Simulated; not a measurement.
# Collinear magnetic orders of hypothetical CaCoS3

Wanted: the moments of hypothetical CaCoS3 and the energy of each order that was tried.

Program: an electronic-structure code. Level of theory: PBEsol with U = 3.5 eV on Co d; plane-wave spin-polarised DFT, collinear, default PAW files, relaxation of atoms and cell. Results are calculated unless marked as measured.

## (1) Set-up

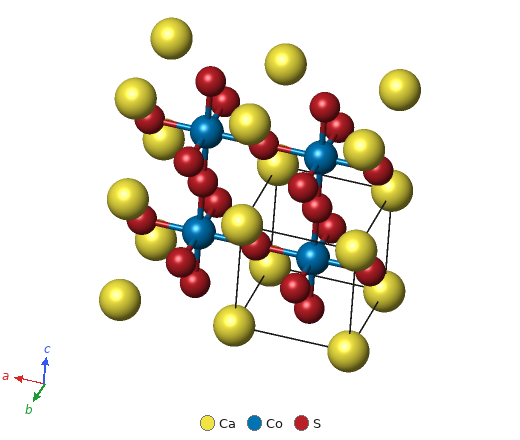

Start, viewed from a free direction; calcium yellow, cobalt blue, sulfur red. 2×1×2 cells are drawn. Some periodic images of atoms are drawn too.

## (2) A first, coarse relaxation

Lattice and positions are set free, within the symmetry that the program keeps.

Input file input.yaml:

```yaml
crystal:
  lattice:
    - [3.857818, 0.0, 0.0]
    - [0.0, 3.857818, 0.0]
    - [0.0, 0.0, 3.857818]
  atoms:
    - { symbol: Ca, position: [0.0, 0.0, 0.0] }
    - { symbol: Co, position: [0.5, 0.5, 0.5], spin: 3.0 }
    - { symbol: S, position: [0.0, 0.5, 0.5] }
    - { symbol: S, position: [0.5, 0.0, 0.5] }
    - { symbol: S, position: [0.5, 0.5, 0.0] }
magnetization:
  spin_polarized: true
kpoints:
  mp_grid: { grid: [6, 6, 6] }
hamiltonian:
  xc: pbesol
  hubbard: { sites: [{ species: Co, l: d, u_eff: 3.5 }] }
scf:
  occupations: { method: fermi_dirac, width: 0.05 }
  lower_state_search: "off"
relax:
  adjacent_minimum: "off"
  f_tol: 0.05
  max_steps: 40
  cell: { stress_tol: 0.5 }
```

Command:

```console
dft run input.yaml --threads 2 --pin off --max-ram 5120MiB --backend cpu --events-out ev --progress --plain --runs-dir out
```

Numbers of over 12 decimals in the logs are rounded to 6 here.

Log:

```text
Ca: projections on atomic orbitals take those of the free atom [Ne] 3s2 3p6 4s2, of charge +0.00 (hamiltonian.pseudopotentials.projection_atoms); the dataset's partial waves leave at most 2.9e-7 of an orbital's norm unspanned inside its sphere
Co: projections on atomic orbitals take those of the free atom [Ne] 3s2 3p6 3d7 4s2, of charge +0.00 (hamiltonian.pseudopotentials.projection_atoms); the dataset's partial waves leave at most 1.4e-6 of an orbital's norm unspanned inside its sphere
S: projections on atomic orbitals take those of the free atom [Ne] 3s2 3p4, of charge +0.00 (hamiltonian.pseudopotentials.projection_atoms); the dataset's partial waves leave at most 1.6e-7 of an orbital's norm unspanned inside its sphere
Engine: dft, aarch64-unknown-linux-gnu
Pseudopotentials: kind: paw
Pseudopotential: Ca, paw, valence charge 10, recommended cutoff 420 eV (normal), Ca.paw
Pseudopotential: Co, paw, valence charge 17, recommended cutoff 420 eV (normal), Co.paw
Pseudopotential: S, paw, valence charge 6, recommended cutoff 420 eV (normal), S.paw
Functional definition: PBEsol
  exchange = pbesol_x
  correlation = pbesol_c
Crystal: 5 atoms, lattice volume = 57.415 Å³
Basis set: ecut = 420 eV, 1141 PW (Γ), exchange–correlation on 54×54×54 points (8 copies of the dense FFT grid, shifted against one another)
Bands: 29, of which v1, the nominal top of the filled ones, is band 23 counted from 1 (22 counted from 0)
Symmetry: 48 space group operations
Space group: Pm-3m (ITA 221), of the structure as read, at distance tolerance 3.9e-5 Å
Magnetic group: BNS 221.92 (UNI 1594), of the structure as read, at distance tolerance 3.9e-5 Å
k-points: 20 of 216
Non-local potential: Ca, projectors of the file, l = 0: 3, l = 1: 2, l = 2: 2
Non-local potential: Co, projectors of the file, l = 0: 3, l = 1: 2, l = 2: 3, l = 3: 1
Non-local potential: S, projectors of the file, l = 0: 2, l = 1: 2, l = 2: 2
PAW form: soft (Blöchl's): semilocal exchange-correlation on the pseudo side does not see the compensation charge
PAW frozen core: Ca, regenerated for the run's functional, and the local potential with it (the file was generated under x = pbe(κ = 0.804, μ = 0.219515), c = pbe(β = 0.066725))
PAW frozen core: Co, regenerated for the run's functional, and the local potential with it (the file was generated under x = pbe(κ = 0.804, μ = 0.219515), c = pbe(β = 0.066725))
PAW frozen core: S, regenerated for the run's functional, and the local potential with it (the file was generated under x = pbe(κ = 0.804, μ = 0.219515), c = pbe(β = 0.066725))
PAW one-centre angular grid: Ca, 110 points (default); XC on 64 Gauss nodes
PAW one-centre angular grid: Co, 590 points (default); XC on 64 Gauss nodes
PAW one-centre angular grid: S, 110 points (default); XC on 64 Gauss nodes
Initial density: superposition of atomic densities (chi_scale 0.1, normalization cell, long waves kept (reshape's long-wave potential 0.00 eV rms))
Starting moments: Σ|m| = 3 μB on 1 of 5 sites
Initial wavefunctions: pseudopotential atomic-orbital guess
Functional: x = pbesol(κ = 0.804, μ = 0.123457), c = pbesol(β = 0.046)
SCF iter   1: F=—  HF=-9534.722868 eV  |F-HF|=—  |Δ(HF+E_count)|=         —  Δρ=1.29e-1 (↑7.69e-2 ↓1.29e-1)  dr2=4.47e0  dr2_m=5.03e0  M=1.133 μB ∫|m|=1.452 μB  β_m=0.30  ethr=3.10e-3  ⟨swp⟩=8.4  Hψ=6158  notcnv=0
preconditioner: auto → Kerker (q_TF=auto, 2.620 Å⁻¹)  [metal: Δε(μ)=0.040 eV  Ē_g=12.506 eV  σ=0.050 eV  W_gap=0.19  n_scr=18 (ndim 8)  ℏωp=29.0 eV  f_vac=0.000  D(μ)=3.71/eV (n_scr^D=32)]
spin=Collinear: Kerker preconditioning applied to the charge; magnetization (m = ρ↑ − ρ↓) channel mixes plain (no charge-response kernel on spin).
[...]
relax step   4: F+E_penalty+E_count = -9542.11319360 eV  Δ(F+E_penalty+E_count) = -5.029e-1 eV  max|allowed force component| = 2.419e-28 eV/Å  Δτ_max = 0.0000 Å  P = +3.386 GPa  Ω = 83.825 Å³  energy of the carried Pulay correction = -8.205e-3 eV  (10 SCF iters, dr2 threshold 5.00e-7 eV, accepted)
[...]
relax step   6: F+E_penalty+E_count = -9542.36480939 eV  Δ(F+E_penalty+E_count) = -2.302e-1 eV  max|allowed force component| = 2.036e-29 eV/Å  Δτ_max = 0.0000 Å  P = +4.594 GPa  Ω = 85.762 Å³  stress off target by 4.59e0 GPa  SCF on the basis re-selected at this cell (its energy is not comparable with the rows above)  (9 SCF iters)
[...]
relax step   8: F+E_penalty+E_count = -9542.42504142 eV  Δ(F+E_penalty+E_count) = -5.277e-3 eV  max|allowed force component| = 1.010e-29 eV/Å  Δτ_max = 0.0000 Å  P = +0.046 GPa  Ω = 90.193 Å³  energy of the carried Pulay correction = -1.080e-3 eV  (8 SCF iters, dr2 threshold 5.00e-7 eV, accepted)
[...]
relax step   9: F+E_penalty+E_count = -9542.42595882 eV  Δ(F+E_penalty+E_count) = -9.174e-4 eV  max|allowed force component| = 3.731e-29 eV/Å  Δτ_max = 0.0000 Å  P = +0.037 GPa  Ω = 90.193 Å³  stress off target by 3.70e-2 GPa  SCF on the basis re-selected at this cell (its energy is not comparable with the rows above)  (7 SCF iters)
basis re-selected at this cell: Δ(F+E_penalty+E_count) = -9.174e-4 eV, ΔP = -0.009 GPa vs the last step (what re-selecting the basis moved, of the pressure what is left beyond the Pulay correction that the steps carried, after the strain that the cell walked since its last selection, with what the two solves' SCF thresholds leave and, on support functions, any second-order correction that the steps lacked; it is no m [...]
SCF converged after 7 iterations
Magnetization: 0.4887 μB (22.7443 up, 22.2557 down)
Absolute magnetization: 1.3205 μB (∫|ρ↑−ρ↓|, with the PAW one-centre terms)
Spin contamination: 0.3120 ħ² per cell (⟨S²⟩ above its minimum at these occupations)
Per-site moments (μB) at R_I (Å): [(-0.00179435, 1.308078), (0.886052, 0.924951), (-0.094559, 0.924951), (-0.094559, 0.924951), (-0.094559, 0.924951)]
Free energy (F): -9542.425959 eV
Harris-Foulkes:  -9542.425959 eV  (|F-HF|=6.80e-10)
Internal energy: -9542.387359 eV  (E = F + TS)
E sigma→0 (E₀):  -9542.406659 eV
Entropy (-TS):   -0.038600 eV (-7.720 meV/atom)
Fermi energy:    8.480430 eV
--- Per-component energies (eV) ---
  E_band       = -490.924215
  E_kinetic    = 1051.880763
  E_local      = -5501.707508  (includes V_loc(G=0)·N_el)
  E_nonlocal   = 615.326756
  E_hartree    = 2282.204833
  E_xc         = -581.408688
  E_vxc        = -636.284549  (∫ρ·V_xc dr)
  E_hubbard    = 1.765049  (on-site DFT+U / exact-exchange correction)
  E_vhub       = -10.208592  (the Hubbard potential's part of the band-sum identity)
  E_paw        = -4076.359292  (= ΣΔE_a)
  E_vpaw       = -574.343224  (= ΣTr[D̂ρ^β])
  E_aug_tail   = 0.000060  (compensation charges beyond the density's cutoff)
  E_ewald      = -3334.582394
  E_core_change = 0.493061  (= ΣΔE_core)
  E_smearing   = -0.038600  (= −TS)
  E_closure    = 0.000000  (closes the sum)
  Σ components = -9542.425959   (vs F -9542.425959, Δ=0.00e0)
--- Forces (eV/Å), atoms counted from 1 ---
  atom   1  Ca     0.00000000     0.00000000     0.00000000
  atom   2  Co    -0.00000000     0.00000000    -0.00000000
  atom   3  S      0.00000000     0.00000000    -0.00000000
  atom   4  S     -0.00000000     0.00000000     0.00000000
  atom   5  S     -0.00000000    -0.00000000    -0.00000000
  max |Σ_I F_I| component: 4.48e-29 eV/Å
--- Stress (GPa, compression-positive) ---
        0.036964       0.000000      -0.000000
        0.000000       0.036964       0.000000
       -0.000000       0.000000       0.036964
  P = ⅓ Tr σ = 0.0370 GPa (0.370 kbar)
Occupation matrices written to <dir>
--- Relaxed structure (7 steps of the walk, 7 accepted, 2 SCFs on fresh bases) ---
  F+E_penalty+E_count = -9542.42595882 eV   max|allowed force component| = 3.731e-29 eV/Å   (the final SCF, on the basis selected at the relaxed cell)
  cell:  # Å, volume = 90.1933 Å³
    - [4.484611, 0, 0]
    - [0, 4.484611, 0]
    - [0, 0, 4.484611]
  atoms:
    - { symbol: Ca, position: [0, 0, 0] }
    - { symbol: Co, position: [0.5, 0.5, 0.5] }
    - { symbol: S, position: [0, 0.5, 0.5] }
    - { symbol: S, position: [0.5, 0, 0.5] }
    - { symbol: S, position: [0.5, 0.5, 0] }
```

Run time: 24 s. Hardware: 2 threads of Arm Neoverse V2, shared host; peak memory 0.46 GiB.

The steps of the relaxation:

```csv
step,energy less that of the first step (eV),largest force component (eV/Å),pressure (GPa),volume (Å³)
1,0.0000,0.0000,97.66,57.41
2,-3.8874,0.0000,48.63,66.23
3,-5.8782,0.0000,18.52,76.14
4,-6.3812,0.0000,3.39,83.83
5,-6.4026,0.0000,0.28,85.76
6*,-6.6328,0.0000,4.59,85.76
7,-6.6877,0.0000,1.31,88.83
8,-6.6930,0.0000,0.05,90.19
9*,-6.6939,0.0000,0.04,90.19
```

Relaxation steps marked * repeat the geometry before them on a plane-wave basis chosen anew for their cell, so energy and pressure can jump there.

Forces are held to the 48 operations that the run works with; a distortion that breaks them can't arise in this run.

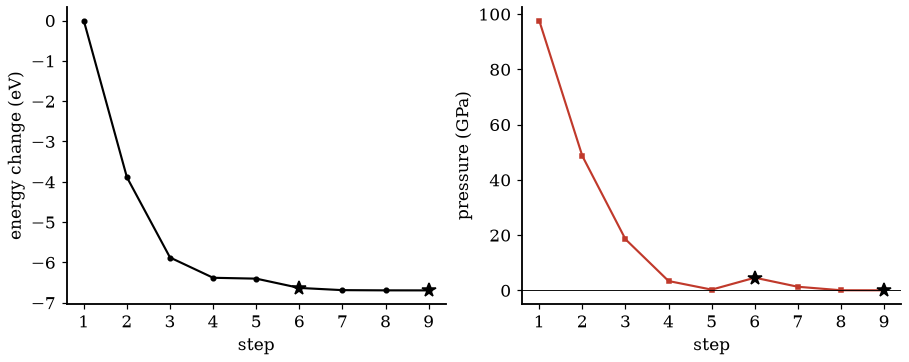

Energy and pressure along the relaxation. Stars mark steps on a basis chosen anew.

```csv
cell as run,before,after,change
a (Å),3.858,4.485,+16.2 %
b (Å),3.858,4.485,+16.2 %
c (Å),3.858,4.485,+16.2 %
volume (Å³/atom),11.48,18.04,+57.1 %
```

Final coordinates:

```xyz
5
Lattice="4.4846 0.0000 0.0000 0.0000 4.4846 0.0000 0.0000 0.0000 4.4846" Properties=species:S:1:pos:R:3 pbc="T T T"
Ca    0.0000    0.0000    0.0000
Co    2.2423    2.2423    2.2423
S     0.0000    2.2423    2.2423
S     2.2423    0.0000    2.2423
S     2.2423    2.2423    0.0000
```

The relaxation ends with a pressure of 0.04 GPa.

## (3) Relaxation

This relaxation starts from the cell in which the run before ended, with a plane-wave basis chosen for that cell.

input.yaml, the sections that differ from step 2:

```yaml
crystal:
  lattice:
    - [4.48461127, 0.0, 0.0]
    - [0.0, 4.48461127, 0.0]
    - [0.0, 0.0, 4.48461127]
  atoms:
    - { symbol: Ca, position: [0.0, 0.0, 0.0] }
    - { symbol: Co, position: [0.5, 0.5, 0.5], spin: 3.0 }
    - { symbol: S, position: [0.0, 0.5, 0.5] }
    - { symbol: S, position: [0.5, 0.0, 0.5] }
    - { symbol: S, position: [0.5, 0.5, 0.0] }
relax:
  adjacent_minimum: "off"
  f_tol: 0.01
  max_steps: 60
  cell: {}
# magnetization, kpoints, hamiltonian, scf: as in step 2
```

Log:

```text
[...]
Crystal: 5 atoms, lattice volume = 90.193 Å³
Basis set: ecut = 420 eV, 1791 PW (Γ), exchange–correlation on 60×60×60 points (8 copies of the dense FFT grid, shifted against one another)
Bands: 29, of which v1, the nominal top of the filled ones, is band 23 counted from 1 (22 counted from 0)
Symmetry: 48 space group operations
[...]
k-points: 20 of 216
[...]
Starting moments: Σ|m| = 3 μB on 1 of 5 sites
[...]
SCF iter   1: F=—  HF=-9542.340018 eV  |F-HF|=—  |Δ(HF+E_count)|=         —  Δρ=4.40e-2 (↑3.26e-2 ↓4.40e-2)  dr2=3.25e0  dr2_m=8.11e-1  M=2.347 μB ∫|m|=2.465 μB  β_m=0.30  ethr=3.10e-3  ⟨swp⟩=9.8  Hψ=5972  notcnv=0
[...]
SCF iter  17: F=-9542.425959 eV  HF=-9542.425959 eV  |F-HF|=1.17e-8  |Δ(HF+E_count)|=   3.27e-8  Δρ=3.63e-6 (↑3.63e-6 ↓2.63e-6)  dr2=1.61e-8  dr2_m=3.50e-9  M=0.488 μB ∫|m|=1.322 μB  ethr=1.69e-10  ⟨swp⟩=2.1  Hψ=3534  notcnv=0
SCF 1 converged in 17 iterations: F = -9542.425959 eV  dr2 = 1.61e-8
[...]
relax step   1: F+E_penalty+E_count = -9542.42595880 eV  Δ(F+E_penalty+E_count) = +0.000e0 eV  max|allowed force component| = 1.410e-28 eV/Å  Δτ_max = 0.0000 Å  P = +0.037 GPa  Ω = 90.193 Å³  (17 SCF iters, dr2 threshold 1.00e-7 eV, accepted)
[...]
SCF 2 converged in 7 iterations: F = -9542.425959 eV  dr2 = 2.76e-11
relax step   2: F+E_penalty+E_count = -9542.42595882 eV  Δ(F+E_penalty+E_count) = -2.009e-8 eV  max|allowed force component| = 2.758e-29 eV/Å  Δτ_max = 0.0000 Å  P = +0.037 GPa  Ω = 90.193 Å³  stress off target by 3.70e-2 GPa  SCF on the basis re-selected at this cell (its energy is not comparable with the rows above)  (7 SCF iters)
[...]
SCF converged after 7 iterations
Magnetization: 0.4886 μB (22.7443 up, 22.2557 down)
Absolute magnetization: 1.3206 μB (∫|ρ↑−ρ↓|, with the PAW one-centre terms)
[...]
Per-site moments (μB) at R_I (Å): [(-0.00179417, 1.308078), (0.886055, 0.924951), (-0.094569, 0.924951), (-0.094569, 0.924951), (-0.094569, 0.924951)]
Free energy (F): -9542.425959 eV
[...]
Internal energy: -9542.387360 eV  (E = F + TS)
E sigma→0 (E₀):  -9542.406659 eV
Entropy (-TS):   -0.038599 eV (-7.720 meV/atom)
Fermi energy:    8.480423 eV
[...]
--- Stress (GPa, compression-positive) ---
        0.036999       0.000000       0.000000
        0.000000       0.036999      -0.000000
        0.000000      -0.000000       0.036999
  P = ⅓ Tr σ = 0.0370 GPa (0.370 kbar)
Occupation matrices written to <dir>
--- Relaxed structure (1 steps of the walk, 1 accepted, 1 SCFs on fresh bases) ---
[...]
cell:  # Å, volume = 90.1933 Å³
    - [4.48461127, 0.0, 0.0]
    - [0.0, 4.48461127, 0.0]
    - [0.0, 0.0, 4.48461127]
  atoms:
    - { symbol: Ca, position: [0.0, 0.0, 0.0] }
    - { symbol: Co, position: [0.5, 0.5, 0.5] }
    - { symbol: S, position: [0.0, 0.5, 0.5] }
    - { symbol: S, position: [0.5, 0.0, 0.5] }
    - { symbol: S, position: [0.5, 0.5, 0.0] }
```

Wall time 7.9 s (2 threads); peak memory 0.46 GiB; 15 s of CPU time.

Little changed from the start: no atom moved by 0.005 Å and no cell edge by 0.1 %.

(Part 1 of 3 ends here.)

[Logs and program files are shortened in this print: banners, set-up blocks, solver, clock and traceback lines can be left out without a mark of their own.]

[Logs are printed without paths, hosts, clocks, repeated set-up lines and the standing remarks that a program may print on its own settings, such as how far it seeks lower states.]

[Hosts, paths, dates, database ids (printed as entryN), source tags and the programs' standing remarks are cut or masked in the printed files.]

[Where a cell is said to come from a database of computed structures, the database is the Materials Project.]
